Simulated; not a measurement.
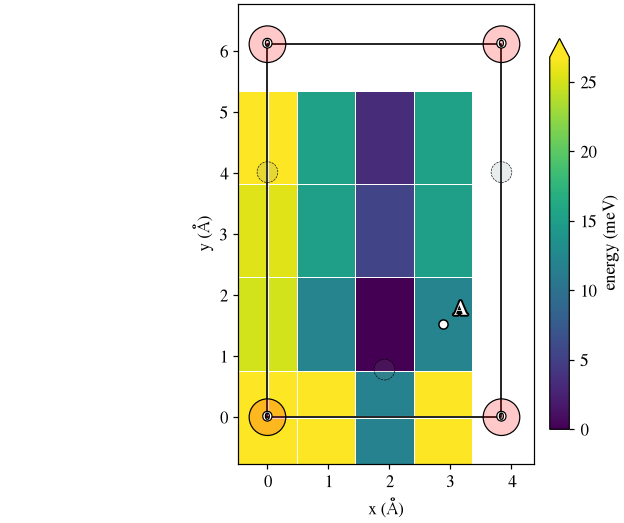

N₂ on a SnO(101) slab cut from the P4/nmm phase, its upper half relaxed before the scan (8 atoms of substrate and one adsorbate in a 1 × 1 cell). N2 is moved over the surface cell at a fixed height above a rigid substrate; the origin of the map has the adsorbate above O8; the height is held at 3.10 Å. Places are given modulo a cell vector. The map is drawn in real space over the plane of the surface. Grid: 4 × 4 points; 12 points were computed and 4 follow by symmetry. Energies: meV, counted from the lowest grid point. With one adsorbate in each 1 × 1 cell, its nearest image is 3.8 Å away, so neighbouring adsorbates interact. At a fixed height the lowest place need not be the adsorption site. All numbers below come from DFT PBE+D3(BJ), scalar-relativistic, plane waves, PAW. Settings: cutoff 420 eV, k-mesh 7×5×1, gaussian smearing 0.1 eV, no spin polarisation.

The picture shows one coloured cell a grid point, labelled circles for the atoms of the top layer and small ones for the second layer, the outline of one cell of the plane, one colour for all values above the top of the scale, the point A.

Is A at rest? If not, where is it pushed?

Answer. A, at (3/4, 1/4) of the cell vectors, is not a stationary point. The computed force is 0.024 eV/Å in the plane, pointing up and left in the picture (components −0.020 and 0.013 eV/Å).

PAW datasets: the set soft_1.

The run behind this (10 atoms in its input) took 9.4 min of wall time on 2 threads of Arm Neoverse V1. Launch command: `dft run input.yaml --threads 2 --pin off --max-ram 6144MiB --backend cpu --events-out ev --progress --plain --runs-dir out`. The host was shared, and the program was a development build.
